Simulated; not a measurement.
# Ir (fcc): bands and what follows from them

What do the bands of Ir (fcc) imply? The runs give the Fermi surface and transport coefficients. Whether the element takes this structure at low temperature is a separate question.

Method: DFT r²SCAN, scalar-relativistic, plane waves, PAW.

6 further runs of the same task are left out: 1 that didn't finish, 5 set aside as unsound or not needed.

**What is known from experiment.**

Iridium (fcc metal, Fm-3m): electronic spectra and dielectric response

Iridium is a face-centred cubic metal held together largely by a broad, partly filled 5d band that crosses the Fermi level, so its low-energy optical response joins free-carrier and interband parts. Reflectivity of a sputtered polycrystalline film on oxidised silicon at room temperature, analysed by Kramers–Kronig transformation and Drude–Lorentz fitting, gives a bound-charge dielectric constant at zero frequency of 48 ± 10 [3]. This excludes the Drude term and corresponds to the interband part of a calculated response. Because the crystal is cubic, the film gives the same optical information as a single crystal [3]. The interband absorption peaks include those at 1.0, 1.9, 3.1 and 4.2 eV; they are assigned to transitions from occupied to empty 5d bands with the help of a calculated density of states [3].

Valence-band photoemission on iridium powder places the d-band centre at −3.99 eV relative to the Fermi level [4]. The spectrum samples occupied states only, so a centre taken over the whole d band would lie higher.

The empty 5d states appear at the L₃ edge. The fitted white-line maximum of a powder at room temperature is at 11218.1 ± 0.1 eV [1], while the first derivative for a metal foil gives a threshold of 11215.8 eV [2]. The two mark different points of the edge and need not coincide.

For the metallic component of the 4f₇/₂ and 4f₅/₂ core levels, photoemission gives about 61.0 and 64.0 eV in an anodised Ir(Ni) film on glassy carbon [5], and 60.8 and 63.8 eV in a partly oxidised film grown by atomic layer deposition on NiO/Ni/ZrO₂/n-Si [6]. The spin-orbit splitting is 3.0 eV in both.

Sources

[1] "Spin-Orbit Coupling in Iridium-Based 5d Compounds Probed by X-ray Absorption Spectroscopy" (2012, arXiv:1205.6540)
[2] "Iridium Single Atoms to Nanoparticles: Nurturing the Local Synergy with Cobalt‐Oxide Supported Palladium Nanoparticles for Oxygen Reduction Reaction" (2024, doi:10.1002/advs.202404076)
[3] "Dielectric constants of Ir, Ru, Pt, and IrO2: Contributions from bound charges" (2006, arXiv:cond-mat/0607027)
[4] "Sub-10-nm-sized Au@AuxIr1−x metal-core/alloy-shell nanoparticles as highly durable catalysts for acidic water splitting" (2024, doi:10.1093/nsr/nwae056)
[5] "Oxygen Evolution Reaction at IrO2/Ir(Ni) Film Electrodes Prepared by Galvanic Replacement and Anodization: Effect of Precursor Ni Film Thickness" (2019, doi:10.3390/molecules24112095)
[6] "Atomically dispersed iridium catalysts on silicon photoanode for efficient photoelectrochemical water splitting" (2023, doi:10.1038/s41467-023-36335-0)

This is context; the session makes no direct comparison.

## 1. Starting point

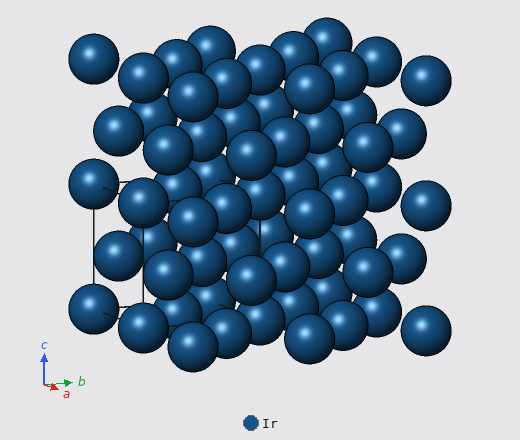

The starting structure, seen slightly off an axis (iridium blue). 2×2×2 cells are drawn. Atoms on the faces are drawn again on the opposite ones. The cell drawn here is the conventional one.

Coordinates:

```
Ir
1.0
     0.00000    1.92000    1.92000
     1.92000    0.00000    1.92000
     1.92000    1.92000    0.00000
Ir
1
Direct
  0.00000 0.00000 0.00000
```

The cell is the measured one, not relaxed. At r²SCAN, an earlier run found 1.51 GPa for this cell of 14.156 Å³/atom (16×16×16 mesh), a metal on this mesh.

## 2. Bands on a fine mesh, Fermi surface

File input.yaml:

```yaml
crystal:
  lattice:
    - [0.0, 1.9200010851, 1.9200010851]
    - [1.9200010851, 0.0, 1.9200010851]
    - [1.9200010851, 1.9200010851, 0.0]
  atoms:
    - { symbol: Ir, position: [0.0, 0.0, 0.0] }
basis:
  ecutwfc: 500
  ecutrho_ratio: 4
kpoints:
  mp_grid: { grid: [16, 16, 16] }
hamiltonian:
  xc: r2scan
scf:
  occupations: { method: gaussian, width: 0.05 }
output:
  forces: true
  stress: true
  eigenvalues: true
  eigenstates:
    nscf_kmesh: { grid: [26, 26, 26] }
    de_dk: true
    e_range: [-2.5, 2.5]
  write_density: true
  write_potential: true
  elf: true
  volumetric_format: npy
```

On the command line:

```
$ dft run input.yaml --threads 4 --pin off --max-ram 9216MiB --backend cpu --events-out ev --progress --plain --runs-dir out
```

What it wrote (excerpt; [...] marks lines left out):

```text
Warning: RAYON_NUM_THREADS=4 ignored (pool sized by the plan → 4); use --threads N
[...]
Pseudopotentials: kind: paw
Pseudopotential: Ir, paw, valence charge 17, recommended cutoff 500 eV (meta_gga), Ir.paw
Functional definition: r2SCAN
[...]
Crystal: 1 atoms, lattice volume = 14.156 Å³
Basis set: ecut = 500 eV, 339 PW (Γ), exchange–correlation on 80×80×80 points (64 copies of the dense FFT grid, shifted against one another)
Bands: 13, of which v1, the nominal top of the filled ones, is band 9 counted from 1 (8 counted from 0)
Symmetry: 48 space group operations
Space group: Fm-3m (ITA 225), of the structure as read, at distance tolerance 2.4e-5 Å
k-points: 145 of 4096
[...]
SCF iter   1: F=—  HF=-11948.687267 eV  |F-HF|=—  |Δ(HF+E_count)|=         —  Δρ=1.16e-2  dr2=8.94e-3  dr2_τ=3.81e-2  ethr=1.77e-3  ⟨swp⟩=5.3  Hψ=10963  notcnv=0
[...]
SCF iter   8: F=-11948.714375 eV  HF=-11948.714375 eV  |F-HF|=3.64e-12  |Δ(HF+E_count)|=  1.93e-10  Δρ=1.62e-7  dr2=2.11e-12  dr2_τ=2.08e-13  ethr=1.00e-12  ⟨swp⟩=5.9  Hψ=9713  notcnv=0
[...]
NSCF: frozen V_eff on 511 k-points
SCF converged after 8 iterations
Free energy (F): -11948.714375 eV
[...]
E sigma→0 (E₀):  -11948.713489 eV
Entropy (-TS):   -0.001772 eV (-1.772 meV/atom)
Fermi energy:    25.553867 eV
[...]
--- Forces (eV/Å), atoms counted from 1 ---
  atom   1  Ir    -0.00000000    -0.00000000    -0.00000000
[...]
--- Stress (GPa, compression-positive) ---
        1.512125       0.000000       0.000000
        0.000000       1.512125       0.000000
        0.000000       0.000000       1.512125
  P = ⅓ Tr σ = 1.5121 GPa (15.121 kbar)
--- Band table (eV; the first three rows and the last of 145) ---
  k-point 0: bands = ["-69.3673", "-25.1988", "-25.1988", "-25.1988", "14.0591", "21.5655", "21.5655", "21.5655", "24.2781", "24.2781", "39.8177", "45.6103", "45.6103"]
[...]
--- Fermi surface from the table of eigenstates, both spin states counted (twice the sheets' area in a run without spin) ---
  How far the three rows differ hints at the mesh's error and does not bound it.
  reading                E - E_F (eV)   area (Å⁻²)  resistivity times mean free path along x, y, z (Ω·m²), under one mean free path over the surface
  by tetrahedra                0.0019       81.073  3.7709e-16  3.7709e-16  3.7709e-16
  by the states' slopes  not read: the table lacks a row of a band that the level cuts (widen output.eigenstates.e_range, raise output.eigenstates.top_band)
  on every second point        0.0033       77.353  3.9522e-16  3.9522e-16  3.9522e-16
```

Wall time 4 s (4 threads of Arm Neoverse V1, shared host); peak memory 0.35 GiB.

In short: volume 14.156 Å³/atom, pressure 1.51 GPa, metallic.

Bands that cross the Fermi level on the 26×26×26 mesh (edges cut at 2.5 eV from it):

| spin | band | lowest (eV) | highest (eV) |
| --- | --- | --- | --- |
| both | 7 | -2.44 | 0.86 |
| both | 8 | -2.49 | 1.60 |
| both | 9 | -2.49 | 1.60 |
| both | 10 | -1.44 | 2.43 |

The maps below are laid out on this run's own conventional cell (a, b, c = 3.840, 3.840, 3.840 Å).

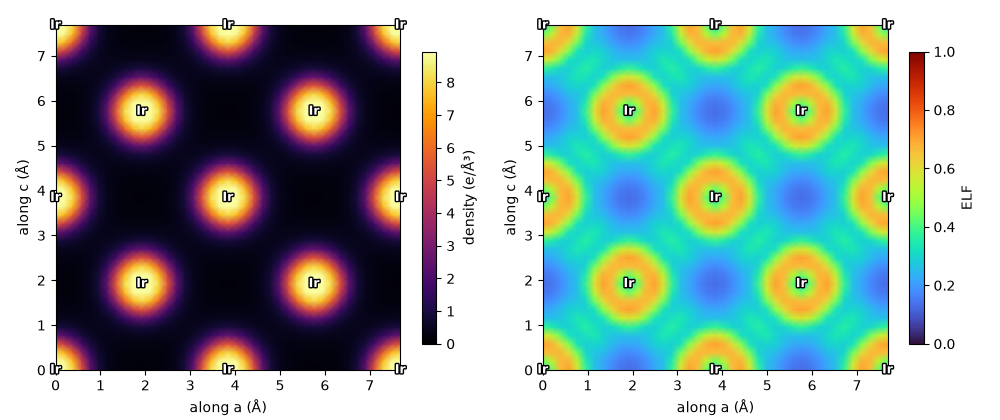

Density (left) and ELF (right) in a lattice plane of the grid's cell (edges 3.84 and 3.84 Å, at 0.000 of the third edge), which holds Ir. Only atoms in the plane are labelled. Both are smooth fields of the valence electrons: close to the nuclei they are not physical.

## 3. States of the whole zone by energy, transport at constant relaxation time

Edit input.yaml of step 2 so:

```diff
@@ -20,9 +20,2 @@
   eigenvalues: true
-  eigenstates:
-    nscf_kmesh: { grid: [26, 26, 26] }
-    de_dk: true
-    e_range: [-2.5, 2.5]
-  write_density: true
-  write_potential: true
-  elf: true
-  volumetric_format: npy
+  states_by_energy: { minimum_broadening: 0.025 }
```

On the command line:

```
$ dft run input.yaml --threads 4 --pin off --max-ram 9216MiB --backend cpu --events-out ev --progress --plain --runs-dir out
```

What it wrote (excerpt; [...] marks lines left out):

```text
Warning: RAYON_NUM_THREADS=4 ignored (pool sized by the plan → 4); use --threads N
[...]
[... 3 set-up lines as earlier in the session ...]
[...]
Crystal: 1 atoms, lattice volume = 14.156 Å³
Basis set: ecut = 500 eV, 339 PW (Γ), exchange–correlation on 80×80×80 points (64 copies of the dense FFT grid, shifted against one another)
Bands: 13, of which v1, the nominal top of the filled ones, is band 9 counted from 1 (8 counted from 0)
[... 2 set-up lines as earlier in the session ...]
k-points: 145 of 4096
[...]
SCF iter   1: F=—  HF=-11948.687267 eV  |F-HF|=—  |Δ(HF+E_count)|=         —  Δρ=1.16e-2  dr2=8.94e-3  dr2_τ=3.81e-2  ethr=1.77e-3  ⟨swp⟩=5.3  Hψ=10963  notcnv=0
[...]
SCF iter   6: F=-11948.714375 eV  HF=-11948.714375 eV  |F-HF|=2.36e-11  |Δ(HF+E_count)|=   3.57e-8  Δρ=1.12e-5  dr2=1.16e-8  dr2_τ=1.04e-9  ethr=5.88e-10  ⟨swp⟩=5.9  Hψ=6853  notcnv=0
[...]
NSCF: frozen V_eff on 8 k-points
SCF converged after 6 iterations
Free energy (F): -11948.714375 eV
[...]
E sigma→0 (E₀):  -11948.713489 eV
Entropy (-TS):   -0.001772 eV (-1.772 meV/atom)
Fermi energy:    25.553771 eV
[...]
--- Forces (eV/Å), atoms counted from 1 ---
  atom   1  Ir    -0.00000000    -0.00000000    -0.00000000
[...]
--- Stress (GPa, compression-positive) ---
        1.512660       0.000000       0.000000
        0.000000       1.512660       0.000000
        0.000000       0.000000       1.512660
  P = ⅓ Tr σ = 1.5127 GPa (15.127 kbar)
--- Band table (eV; the first three rows and the last of 145) ---
  k-point 0: bands = ["-69.3675", "-25.1990", "-25.1990", "-25.1990", "14.0590", "21.5655", "21.5655", "21.5655", "24.2781", "24.2781", "39.8177", "45.6103", "45.6103"]
[...]
```

Wall time 73 s (4 threads of Arm Neoverse V1, shared host); peak memory 1.1 GiB.

In short: volume 14.156 Å³/atom, pressure 1.51 GPa, metallic.

A script then sums the file of states by energy over Fermi windows, for rigid-band transport at a constant relaxation time τ. Negative carriers are holes, and the chemical potential counts from the run's Fermi level:

| T (K) | electrons added (10¹⁹ cm⁻³) | chemical potential (eV) | σ/τ xx (10²⁰/Ω m s) | Seebeck xx (μV/K) | Lorenz xx (10⁻⁸ V²/K²) |
| --- | --- | --- | --- | --- | --- |
| 300 | 0 | -0.002 | 24 | -1 | 2.44 |
| 300 | 1 | -0.001 | 24 | -1 | 2.44 |
| 300 | -1 | -0.002 | 24 | -1 | 2.44 |
| 300 | 10 | 0.000 | 24 | -1 | 2.44 |
| 300 | -10 | -0.003 | 24 | -1 | 2.44 |
| 300 | 100 | 0.015 | 24 | -1 | 2.44 |
| 300 | -100 | -0.018 | 23.9 | -1 | 2.44 |
| 600 | 0 | -0.002 | 24 | -1 | 2.44 |
| 600 | 1 | -0.002 | 24 | -1 | 2.44 |
| 600 | -1 | -0.003 | 24 | -1 | 2.44 |
| 600 | 10 | -0.001 | 24 | -1 | 2.44 |
| 600 | -10 | -0.004 | 24 | -1 | 2.44 |
| 600 | 100 | 0.014 | 24 | -1 | 2.44 |
| 600 | -100 | -0.019 | 23.9 | -1 | 2.44 |
| 900 | 0 | -0.004 | 23.9 | -2 | 2.43 |
| 900 | 1 | -0.004 | 23.9 | -2 | 2.43 |
| 900 | -1 | -0.004 | 23.9 | -2 | 2.43 |
| 900 | 10 | -0.002 | 23.9 | -2 | 2.43 |
| 900 | -10 | -0.006 | 23.9 | -2 | 2.43 |
| 900 | 100 | 0.012 | 24 | -2 | 2.43 |
| 900 | -100 | -0.021 | 23.9 | -2 | 2.44 |

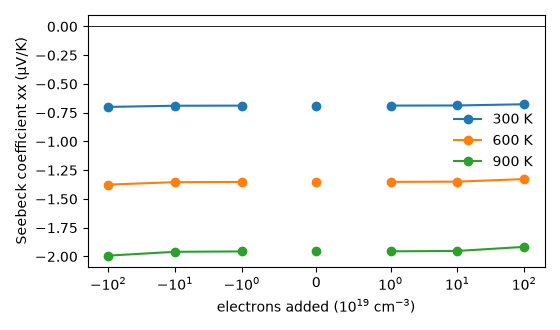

Seebeck coefficient against doping.

## 4. Results

| quantity | value |
| --- | --- |
| Fermi-surface area, spins summed | 81.07 Å⁻² |
| resistivity × mean free path, xx and zz | 0.38, 0.38 × 10⁻¹⁵ Ω m² |
| largest S²σ/τ along x | at 900 K with 100 × 10¹⁹ cm⁻³ holes, S = -2 μV/K |

On the fine mesh the Fermi surface has sheets from 4 bands. Among the cases computed, S²σ/τ along x is largest at 900 K for hole doping of 100 × 10¹⁹ cm⁻³. That is the edge of the range tried, not a located peak. Spin–orbit coupling is left out, though the cell holds Ir; in elements this heavy it can shift levels and gaps by tenths of an eV.
